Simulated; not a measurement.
# V4GaS8 (F-43m): from the cell to its phonons, part 2 of 2

How does V4GaS8 (F-43m) vibrate, and is this structure a minimum?

DFT PBEsol, scalar-relativistic, plane waves, PAW.

So far. Step 3 (Tight relaxation): The largest force component left is 0.29 meV/Å and the pressure is 0.003 GPa, within the tolerances set. The cell now holds 16.52 Å³/atom. The relaxed cell has a = 9.506 Å (conventional setting).

## 4. Linear response at the zone centre

The zone centre is the only wavevector solved here; it holds the modes that light can see, as far as symmetry allows. No field response is asked, since the mesh shows no gap.

The input, input.yaml:

```yaml
crystal:
  lattice:
    - [0.0, 4.7531252921, 4.7531252921]
    - [4.7531252921, 0.0, 4.7531252921]
    - [4.7531252921, 4.7531252921, 0.0]
  atoms:
    - { symbol: V, position: [0.603928162, 0.603928162, 0.603928162] }
    - { symbol: V, position: [0.188215514, 0.603928162, 0.603928162] }
    - { symbol: V, position: [0.603928162, 0.603928162, 0.188215514] }
    - { symbol: V, position: [0.603928162, 0.188215514, 0.603928162] }
    - { symbol: Ga, position: [0.0, 0.0, 0.0] }
    - { symbol: S, position: [0.3694904251, 0.3694904251, 0.3694904251] }
    - { symbol: S, position: [0.8915287247, 0.3694904251, 0.3694904251] }
    - { symbol: S, position: [0.3694904251, 0.3694904251, 0.8915287247] }
    - { symbol: S, position: [0.3694904251, 0.8915287247, 0.3694904251] }
    - { symbol: S, position: [0.8624299887, 0.8624299887, 0.8624299887] }
    - { symbol: S, position: [0.4127100338, 0.8624299887, 0.8624299887] }
    - { symbol: S, position: [0.8624299887, 0.8624299887, 0.4127100338] }
    - { symbol: S, position: [0.8624299887, 0.4127100338, 0.8624299887] }
kpoints:
  mp_grid: { grid: [6, 6, 6] }
hamiltonian:
  xc: pbesol
scf:
  occupations: { method: methfessel_paxton, width: 0.15 }
output:
  eigenvalues: true
phonons:
  method: dfpt
```

Run with:

```sh
$ dft run input.yaml --threads 16 --pin off --max-ram 61440MiB --backend cuda --events-out ev --progress --plain --runs-dir out
```

Numbers of over 12 decimals in the logs are rounded to 6 here.

The log of the run:

```text
[...]
concurrent solve slots: 14 of 16 are kept, ahead of what memory takes: no pass of the eigensolver takes more rounds on 14
[...]
GPU FFT provider: cuFFT
GPU libraries: cuBLAS 13.8.1, cuFFT 12.4.0, cuSOLVER 12.3.2
[...]
Crystal: 13 atoms, lattice volume = 214.767 Å³
Basis set: ecut = 420 eV, 4279 PW (Γ), exchange–correlation on 90×90×90 points (8 copies of the dense FFT grid, shifted against one another)
Bands: 70, of which v1, the nominal top of the filled ones, is band 57 counted from 1 (56 counted from 0)
Symmetry: 24 space group operations
k-points: 68 of 216 (irreducible under 2 space group operations, time reversal used)
[...]
GPU buffer pool allocated for 91125 grid points (all kernels)
[...]
SCF iter   1: F=—  HF=-22376.567290 eV  |F-HF|=—  |Δ(HF+E_count)|=         —  Δρ=6.48e-3  dr2=9.26e-2  ethr=1.77e-3  ⟨swp⟩=5.0  Hψ=16914  notcnv=0
[...]
SCF iter  13: F=-22376.540861 eV  HF=-22376.540861 eV  |F-HF|=7.28e-12  |Δ(HF+E_count)|=  1.82e-11  S|Δr|=    0.00e0  Δρ=2.73e-8  dr2=1.46e-12  ethr=1.00e-12  ⟨swp⟩=9.9  Hψ=22179  notcnv=0
SCF 1 converged in 13 iterations: F = -22376.540861 eV  dr2 = 1.46e-12
[...]
NSCF: frozen V_eff on 16 k-points
[...]
DFPT response loops at q = (0, 0, 0) (fractional): preconditioner auto → Kerker (q_TF=auto, 2.451 Å⁻¹) (partly filled bands, converged f_vac=0.005); β = 1.00, the filter's whole step (`scf.mixing.beta` (0.50) is not read by the response loops under this deck's `scf.mixing.preconditioner`; to damp them name `kerker` or `kerker_dos`, under which they read `scf.mixing.beta`, and type it under 1.00, their step now; both keys bind the ground state too); Anderson in place of MSR1; while a model of the screening serves, it and β = 1 on shorter waves in the place of filter and β
SCF converged after 13 iterations
[...]
Free energy (F): -22376.540861 eV
[...]
Internal energy: -22376.548177 eV  (E = F + TS)
E sigma→0 (E₀):  -22376.542690 eV
Entropy (-TS):   0.007316 eV (0.563 meV/atom)
Fermi energy:    9.928925 eV
[...]
--- Band table (eV; the first three rows and the last of 68) ---
  k-point 0: bands = [... 53 lower, 9.0783, 9.0783, 9.0783, 10.0025, 10.0025, 10.0025, 11.4308, 11.4308, ... 9 higher]
  k-point 1: bands = [... 53 lower, 8.9123, 9.1791, 9.1791, 10.0383, 10.0383, 10.0748, 11.3624, 11.3624, ... 9 higher]
  k-point 2: bands = [... 53 lower, 8.7862, 9.3489, 9.3489, 10.0536, 10.0536, 10.1064, 11.3099, 11.3179, ... 9 higher]
  k-point 67: bands = [... 53 lower, 8.9167, 9.4020, 9.4020, 10.0439, 10.0439, 10.0851, 11.2956, 11.3511, ... 9 higher]
--- Phonons (Γ-DFPT): 4 representative perturbations + reference (Σ response iterations 27) ---
  ASR residual: 6.872e-6 → 0.000e0 eV/Å²; symmetrization residual: 7.869e-8 eV/Å²
  ASR residual per site (eV/Å²): 6.08e-6 6.08e-6 6.08e-6 6.08e-6 6.87e-6 4.74e-6 4.74e-6 4.74e-6 4.74e-6 2.95e-6 2.95e-6 2.95e-6 2.95e-6
  Γ frequencies (cm⁻¹): 0.00 0.00 0.00 112.04 112.04 112.04 150.36 150.36 150.36 173.93 173.93 173.93 197.08 197.08 234.65 234.65 234.65 260.49 260.49 296.35 296.35 296.35 326.39 341.44 341.44 341.44 347.84 347.84 347.84 350.89 350.89 363.96 363.96 363.96 392.86 431.58 454.35 454.35 454.35
  non-analytic LO–TO correction: not included (Born effective charges unavailable; polar crystals: no LO–TO splitting at Γ)
```

Wall time 5.7 s (1 × NVIDIA GB200 with 16 threads of Arm Neoverse V2, shared host); peak memory 2.4 GiB.

The column dr2 measures how far the density is from self-consistency, as an energy; F and HF (Harris–Foulkes) agree once it is small.

This step gave:

```yaml
sum_rule_residual_before_enforcement: 6.87e-6 eV/Å²
point_group: -43m
highest_optical_mode_at_the_zone_centre_no_lo_to_term: 454.4 cm⁻¹
lowest_optical_zone_centre_mode: 112.0 cm⁻¹
```

Patterns of degenerate modes are one choice out of their space. Modes at Γ, with each element's share of the kinetic energy; the lowest 24 and highest 6 of 39:

```tsv
mode	frequency (cm⁻¹)	symmetry	V %	Ga %	S %
1	0.0	acoustic	38	13	48
2	0.0	acoustic	38	13	48
3	0.0	acoustic	38	13	48
4	112.0	T2	36	31	32
5	112.0	T2	36	31	32
6	112.0	T2	36	31	32
7	150.4	T1	45	0	55
8	150.4	T1	45	0	55
9	150.4	T1	45	0	55
10	173.9	T2	36	29	35
11	173.9	T2	36	29	35
12	173.9	T2	36	29	35
13	197.1	E	60	0	40
14	197.1	E	60	0	40
15	234.7	T1	0	0	100
16	234.7	T1	0	0	100
17	234.7	T1	0	0	100
18	260.5	E	3	0	97
19	260.5	E	3	0	97
20	296.4	T2	11	6	83
21	296.4	T2	11	6	83
22	296.4	T2	11	6	83
23	326.4	A1	73	0	27
24	341.4	T2	42	0	58
34	364.0	T2	0	20	80
35	392.9	A1	5	0	95
36	431.6	A1	22	0	78
37	454.4	T2	36	0	64
38	454.4	T2	36	0	64
39	454.4	T2	36	0	64
```

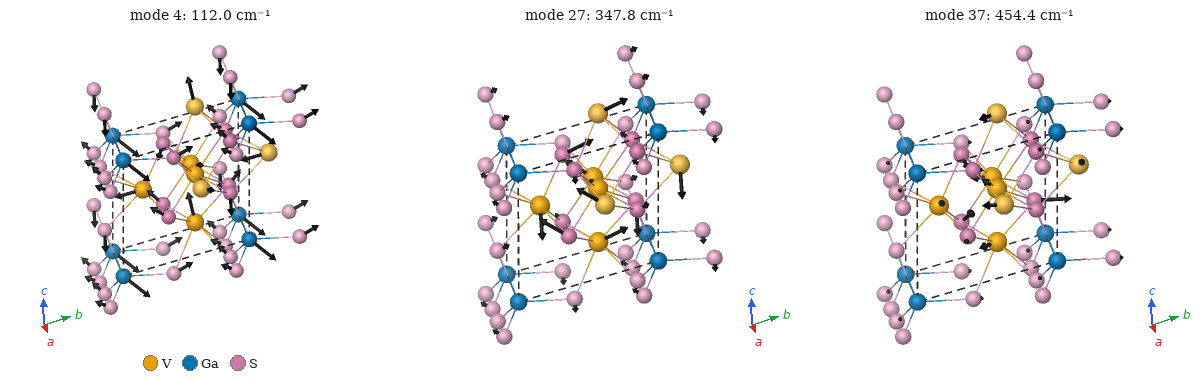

Displacement patterns of modes 4, 27 and 37 at Γ; arrows are exaggerated. Some periodic images of atoms are drawn too.

Before it was imposed, the acoustic sum rule was missed by 6.9e-6 eV/Å². Small misses are needed for a sound result but don't prove that mesh and cutoff are converged. The lowest optical mode is real, 112 cm⁻¹.

## 5. Isotope substitution, element Ga, natural mass 69.723 amu

An isotope changes the mass and not the force constants, so no new electronic calculation is needed; the shifts show which modes move this element.

The same force constants with the mass of Ga changed from 69.723 to 70.925 u (phonopy, no LO-TO term). Both lists are sorted by frequency; levels can cross, so a row need not hold one and the same mode. Modes under 3 cm⁻¹ are left out. Isotope shifts, by row:

```tsv
q	rank	natural mass (cm⁻¹)	changed mass (cm⁻¹)
0 0 0	4	112	111.7
0 0 0	5	112	111.7
0 0 0	6	112	111.7
0 0 0	7	150.4	150.4
0 0 0	8	150.4	150.4
0 0 0	9	150.4	150.4
0 0 0	10	173.9	173.5
0 0 0	11	173.9	173.5
0 0 0	12	173.9	173.5
0 0 0	13	197.1	197.1
0 0 0	14	197.1	197.1
0 0 0	15	234.7	234.7
0 0 0	16	234.7	234.7
0 0 0	17	234.7	234.7
0 0 0	18	260.5	260.5
0 0 0	19	260.5	260.5
0 0 0	20	296.4	296.2
0 0 0	21	296.4	296.2
0 0 0	22	296.4	296.2
0 0 0	23	326.4	326.4
0 0 0	24	341.4	341.4
0 0 0	25	341.4	341.4
0 0 0	26	341.4	341.4
0 0 0	27	347.8	347.8
0 0 0	28	347.8	347.8
0 0 0	29	347.8	347.8
0 0 0	30	350.9	350.9
0 0 0	31	350.9	350.9
0 0 0	32	364	363.3
0 0 0	33	364	363.3
0 0 0	34	364	363.3
0 0 0	35	392.9	392.9
0 0 0	36	431.6	431.6
0 0 0	37	454.3	454.3
0 0 0	38	454.3	454.3
0 0 0	39	454.3	454.3
```

A mode of this element alone would shift by -0.85 %. The highest zone-centre frequency without the field goes from 454.3 to 454.3 cm⁻¹ (+0.0 %). The product of the frequency ratios over all optical modes at Γ is 0.978; the product rule, (m/m′)^(3k/2) (M′/M)^(3/2) with k = 1 such atoms and M the mass of the cell, gives 0.978.

## 6. Isotope substitution, element S, natural mass 32.06 amu

The same for S, from 32.06 to 33.97 u.

The same force constants with the mass of S changed from 32.060 to 33.968 u (phonopy, no LO-TO term). Both lists are sorted by frequency; levels can cross, so a row need not hold one and the same mode. Modes under 3 cm⁻¹ are left out. Isotope shifts, by row:

```tsv
q	rank	natural mass (cm⁻¹)	changed mass (cm⁻¹)
0 0 0	4	112	111
0 0 0	5	112	111
0 0 0	6	112	111
0 0 0	7	150.4	147.9
0 0 0	8	150.4	147.9
0 0 0	9	150.4	147.9
0 0 0	10	173.9	172.2
0 0 0	11	173.9	172.2
0 0 0	12	173.9	172.2
0 0 0	13	197.1	194.8
0 0 0	14	197.1	194.8
0 0 0	15	234.7	228
0 0 0	16	234.7	228
0 0 0	17	234.7	228
0 0 0	18	260.5	253.3
0 0 0	19	260.5	253.3
0 0 0	20	296.4	289.2
0 0 0	21	296.4	289.2
0 0 0	22	296.4	289.2
0 0 0	23	326.4	323.7
0 0 0	24	341.4	335.9
0 0 0	25	341.4	335.9
0 0 0	26	341.4	335.9
0 0 0	27	347.8	343.5
0 0 0	28	347.8	343.5
0 0 0	29	347.8	343.5
0 0 0	30	350.9	344.7
0 0 0	31	350.9	344.7
0 0 0	32	364	355.8
0 0 0	33	364	355.8
0 0 0	34	364	355.8
0 0 0	35	392.9	382.2
0 0 0	36	431.6	422.2
0 0 0	37	454.3	446.2
0 0 0	38	454.3	446.2
0 0 0	39	454.3	446.2
```

A mode of this element alone would shift by -2.85 %. The highest zone-centre frequency without the field goes from 454.3 to 446.2 cm⁻¹ (-1.8 %). The product of the frequency ratios over all optical modes at Γ is 0.522; the product rule, (m/m′)^(3k/2) (M′/M)^(3/2) with k = 8 such atoms and M the mass of the cell, gives 0.521.

## 7. Results

```json
{"space group after relaxation (within 0.01 Å)": "F-43m", "volume per atom": "16.5 Å³", "electronic character": "no gap on this mesh", "highest optical mode at the zone centre (no LO-TO term)": "454 cm⁻¹", "lowest optical zone-centre mode": "112 cm⁻¹", "imaginary modes at Γ (the only wavevector solved)": "none"}
```

The structure is stable against zone-centre distortions, since no mode there is imaginary; other wavevectors were not solved, so zone-boundary instabilities are untested. The optical modes at Γ span 112 to 454 cm⁻¹. No dispersion was computed. Starting moments collapsed in an early step, and the later runs are non-magnetic; if the real compound is magnetic, its cell and modes can differ much. With no gap, or one that is small against the smearing, the frequencies hang on the k mesh and the smearing, most of all near Kohn anomalies. The phonon runs are without spin polarisation, although the cell has an odd electron count. These are harmonic frequencies at zero temperature: anharmonic shifts, linewidths and thermal expansion are left out.

[Logs are printed without paths, hosts, clocks, repeated set-up lines and the standing remarks that a program may print on its own settings, such as how far it seeks lower states.]

[Hosts, paths, dates, database ids (printed as entryN), source tags and the programs' standing remarks are cut or masked in the printed files.]
